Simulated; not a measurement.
# Rh₃Se₈: crystal structure

Rh₃Se₈ in the trigonal space group R3̄, a = 8.457 Å and c = 10.143 Å. The picture shows the structure after relaxing cell and atoms with PBEsol.

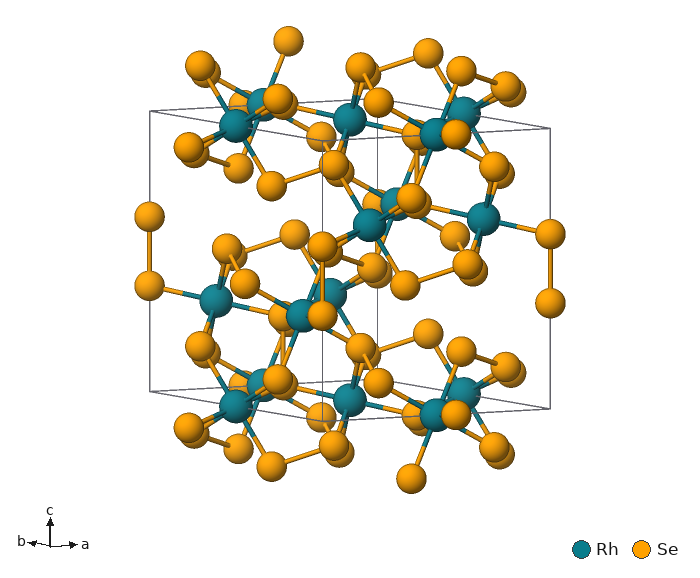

The frame is the conventional cell. Atoms beyond the cell are drawn where they complete the neighbours of those inside.

Around each Rh lie six Se, at the corners of an octahedron, 2.47–2.49 Å away. The RhSe₆ octahedra share corners with one another. The bonds link all atoms into one three-dimensional net.

The conventional cell holds 3 formula units in 628.2 Å³, which makes a density of 7.46 g/cm³. The run says nothing on whether this crystal structure is the stable one.

Measured cost: 4.2 min on 4 threads of Arm Neoverse N1, shared host (cell relaxation, PBEsol, Rh3Se8, 11 atoms, k-mesh 7×7×7, cutoff 420 eV).
